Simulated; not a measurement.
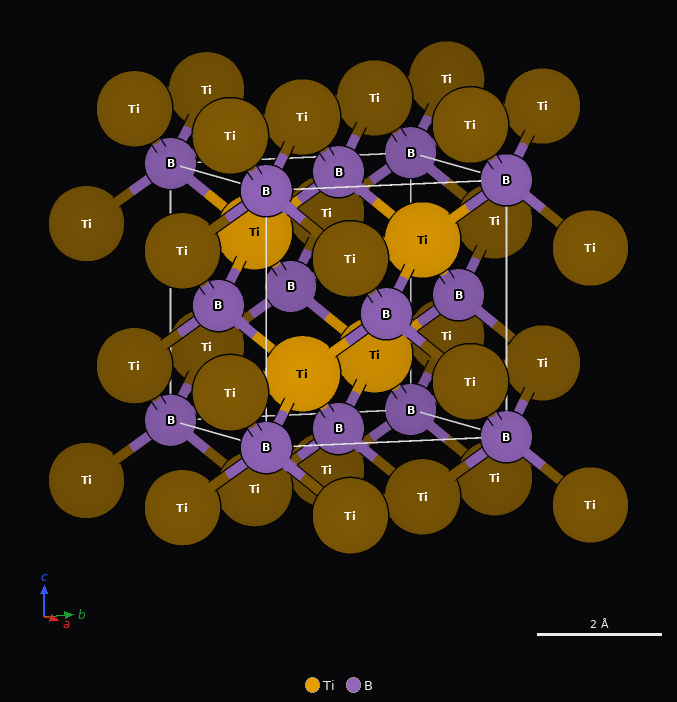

*The structure (ball-and-stick view of the cell 4 times as large as that of the calculation, set on its symmetry axes, seen slightly off an axis; neighbours outside the cell are drawn fainter).*

**TiB: single-point calculation**

TiB (2 atoms in the cell), computed with DFT r2SCAN, scalar-relativistic, plane waves, PAW, no spin polarisation.

The structure derives from an entry of the Crystallography Open Database.

## The input
```yaml
crystal:
  lattice:
    - [0.0, 2.101, 2.101]
    - [2.101, 0.0, 2.101]
    - [2.101, 2.101, 0.0]
  atoms:
    - { symbol: Ti, position: [0.25, 0.25, 0.25] }
    - { symbol: B, position: [0.0, 0.0, 0.0] }
basis:
  ecutwfc: 500
  fft_grid_basis: typed
kpoints:
  mp_grid: { grid: [14, 14, 14] }
hamiltonian:
  xc: r2scan
  pseudopotentials: { kind: paw }
scf:
  occupations: { method: gaussian, width: 0.05 }
output:
  forces: true
  stress: true
  eigenvalues: true
  bader: true
  write_density: true
  volumetric_format: npy
```

Launch command:
```bash
dft run input.yaml --threads 1 --pin off --max-ram 2560MiB --backend cpu --events-out ev --progress --plain --runs-dir out
```

## What the program printed
```
Engine: dft, aarch64-unknown-linux-gnu
Pseudopotentials: kind: paw
Pseudopotential: Ti, paw, valence charge 12, recommended cutoff 500 eV (meta_gga), Ti.paw
Pseudopotential: B, paw, valence charge 3, recommended cutoff 500 eV (meta_gga), B.paw
Functional definition: r2SCAN
  parameter k0 = 0.174
  parameter k1 = 0.065
  parameter a1 = 4.9479
  exchange = r2scan_x(k0 = k0, k1 = k1, a1 = a1)
  correlation = r2scan_c
Crystal: 2 atoms, lattice volume = 18.548 Å³
Basis set: ecut = 500 eV, 459 PW (Γ), exchange–correlation on 96×96×96 points (64 copies of the dense FFT grid, shifted against one another)
Bands: 12, of which v1, the nominal top of the filled ones, is band 8 counted from 1 (7 counted from 0)
Symmetry: 24 space group operations
Space group: F-43m (ITA 216), of the structure as read, at distance tolerance 2.6e-5 Å
k-points: 104 of 2744 (time reversal used)
Non-local potential: Ti, projectors of the file, l = 0: 3, l = 1: 2, l = 2: 3, l = 3: 1
Non-local potential: B, projectors of the file, l = 0: 2, l = 1: 2, l = 2: 1
PAW form: soft (Blöchl's): semilocal exchange-correlation on the pseudo side does not see the compensation charge
PAW frozen core: Ti, regenerated for the run's functional (the file was generated under x = pbe(κ = 0.804, μ = 0.2195149727645171), c = pbe(β = 0.06672455060314922))
PAW frozen core: B, regenerated for the run's functional (the file was generated under x = pbe(κ = 0.804, μ = 0.2195149727645171), c = pbe(β = 0.06672455060314922))
PAW one-centre angular grid: Ti, 590 points (default); XC on 160 Gauss nodes
PAW one-centre angular grid: B, 302 points (default); XC on 160 Gauss nodes
Initial density: superposition of atomic densities (neutral atoms: chi_scale 0, normalization atom), corrected by the library's trained network
Initial wavefunctions: pseudopotential atomic-orbital guess
Functional: x = r2scan, c = r2scan; τ floored in thin density (d = 2e-4 eV/Å³)
SCF iter   1: F=—  HF=-2656.340568 eV  |F-HF|=—  |Δ(HF+E_count)|=         —  Δρ=9.37e-3  dr2=6.02e-3  dr2_τ=2.58e-1  ethr=1.77e-3  ⟨swp⟩=5.0  Hψ=6238  notcnv=0
preconditioner: auto → none  [metal: Δε(μ)=0.039 eV  Ē_g=8.567 eV  σ=0.050 eV  W_gap=0.42  n_scr=8 (ndim 8)  ℏωp=22.8 eV  f_vac=0.000  D(μ)=1.05/eV (n_scr^D=14)  sad-step TF]
SCF iter   2: F=—  HF=-2656.448916 eV  |F-HF|=—  |Δ(HF+E_count)|=   1.08e-1  Δρ=6.24e-3  dr2=3.84e-3  dr2_τ=3.23e-4  ethr=4.02e-5  ⟨swp⟩=2.0  Hψ=3288  notcnv=0  defer=40
SCF iter   3: F=—  HF=-2656.451220 eV  |F-HF|=—  |Δ(HF+E_count)|=   2.30e-3  Δρ=1.57e-3  dr2=2.18e-4  dr2_τ=1.98e-5  ethr=2.56e-5  ⟨swp⟩=2.0  Hψ=1981  notcnv=0  defer=40
SCF iter   4: F=—  HF=-2656.451529 eV  |F-HF|=—  |Δ(HF+E_count)|=   3.10e-4  Δρ=3.85e-4  dr2=2.43e-5  dr2_τ=1.48e-6  ethr=1.46e-6  ⟨swp⟩=2.5  Hψ=1978  notcnv=0  defer=40
SCF iter   5: F=—  HF=-2656.451542 eV  |F-HF|=—  |Δ(HF+E_count)|=   1.26e-5  Δρ=2.98e-4  dr2=1.54e-5  dr2_τ=1.13e-6  ethr=1.62e-7  ⟨swp⟩=2.2  Hψ=1940  notcnv=0  defer=40
SCF iter   6: F=—  HF=-2656.451541 eV  |F-HF|=—  |Δ(HF+E_count)|=   7.64e-7  Δρ=5.02e-5  dr2=2.57e-7  dr2_τ=1.82e-8  ethr=1.02e-7  ⟨swp⟩=2.1  Hψ=1603  notcnv=0  defer=40
SCF iter   7: F=-2656.451542 eV  HF=-2656.451542 eV  |F-HF|=4.15e-9  |Δ(HF+E_count)|=   8.38e-7  Δρ=8.75e-6  dr2=6.64e-9  dr2_τ=1.26e-9  ethr=6.67e-10  ⟨swp⟩=6.9  Hψ=6032  notcnv=0
SCF 1 converged in 7 iterations: F = -2656.451542 eV  dr2 = 6.64e-9
  greatest PAW one-centre occupation: 1.002 electrons in one spin orbital (limit 2), on the Ti atom at site 0 (counted from 0), in its partial waves of l = 1
SCF converged after 7 iterations
Free energy (F): -2656.451542 eV
Harris-Foulkes:  -2656.451542 eV  (|F-HF|=4.15e-9)
Internal energy: -2656.450429 eV  (E = F + TS)
E sigma→0 (E₀):  -2656.450986 eV
Entropy (-TS):   -0.001113 eV (-0.556 meV/atom)
Fermi energy:    15.352584 eV
--- Per-component energies (eV) ---
  E_band       = -101.050657
  E_kinetic    = 343.870027
  E_local      = -797.865898  (includes V_loc(G=0)·N_el)
  E_nonlocal   = 26.185017
  E_hartree    = 343.865704
  E_xc         = -129.723579
  E_vxc        = -182.464376  (∫ρ·V_xc dr)
  E_paw        = -1141.635770  (= ΣΔE_a)
  E_vpaw       = -190.265070  (= ΣTr[D̂ρ^β])
  E_aug_tail   = 0.000098  (compensation charges beyond the density's cutoff)
  E_vtau       = 11.760364  (kinetic-family band-sum trace: ∫τ·v_τ [+ j·A + Jᵃ·Aᵃ] dr)
  E_ewald      = -1300.874128
  E_core_change = -0.271899  (= ΣΔE_core)
  E_smearing   = -0.001113  (= −TS)
  E_closure    = -0.000000  (closes the sum)
  Σ components = -2656.451542   (vs F -2656.451542, Δ=0.00e0)
--- Forces (eV/Å), atoms counted from 1 ---
  atom   1  Ti    -0.00000000     0.00000000     0.00000000
  atom   2  B      0.00000000    -0.00000000    -0.00000000
  max |Σ_I F_I| component: 5.55e-16 eV/Å
--- Stress (GPa, compression-positive) ---
      121.085194       0.000000      -0.000000
        0.000000     121.085194       0.000000
       -0.000000       0.000000     121.085194
  P = ⅓ Tr σ = 121.0852 GPa (1210.852 kbar)
--- Band table (eV; the first three rows and the last of 104) ---
  k-point 0: bands = ["-41.7676", "-16.8503", "-16.8503", "-16.8503", "5.7833", "13.2144", "13.2144", "13.2144", "18.9203", "18.9203", "28.2138", "28.7120"]
  k-point 1: bands = ["-41.7614", "-16.8936", "-16.8566", "-16.8566", "5.9325", "13.1504", "13.2823", "13.2823", "18.8555", "18.8555", "28.2120", "28.6086"]
  k-point 2: bands = ["-41.7441", "-17.0134", "-16.8740", "-16.8740", "6.3616", "12.9831", "13.4633", "13.4633", "18.7204", "18.7204", "27.3870", "28.7573"]
  k-point 103: bands = ["-41.6006", "-17.4524", "-17.3363", "-17.1867", "10.6746", "11.6542", "15.3541", "15.5645", "17.6082", "19.3148", "21.6759", "23.0091"]
--- Bader charges: 2 sites ---
  site symbol  charge [e]  shift [e]
     0     Ti      0.9631     0.0027
     1      B     -0.9631     0.0027
  estimated error of the sums over rays = 9.8e-4 e
```

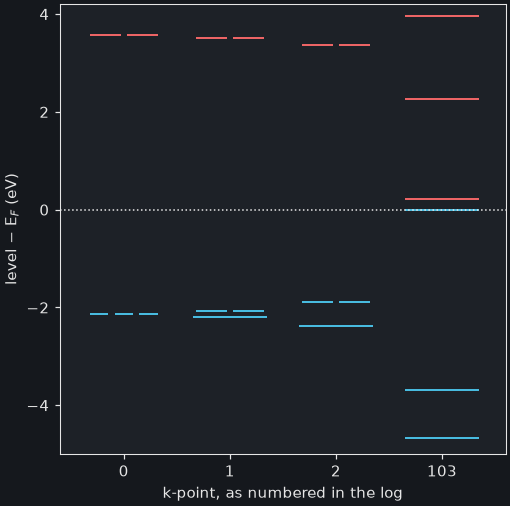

*Kohn–Sham levels near the Fermi level (dotted) at the few k-points that the log prints; levels within 0.02 eV of each other stand side by side.*

The system is metallic on the full mesh.

## Summary

| quantity | value |
| --- | --- |
| outcome | converged |
| space group (tolerance 0.01 Å) | F-43m (216) |
| electrons treated | 15 |
| free energy | −2656.4515 eV |
| Fermi energy | 15.353 eV |
| gap on the k-point mesh | none (metallic) |
| pressure | 121.09 GPa |
| largest force (length of the vector) | under 0.001 eV/Å |
| hardware | 1 thread of Arm Neoverse N1, 98 GiB of memory available, shared host |
| wall time | 32 s |
| peak memory | 0.37 GiB |

## Remarks

The cell is under a pressure of 121 GPa at this level, so it is not at its equilibrium volume.
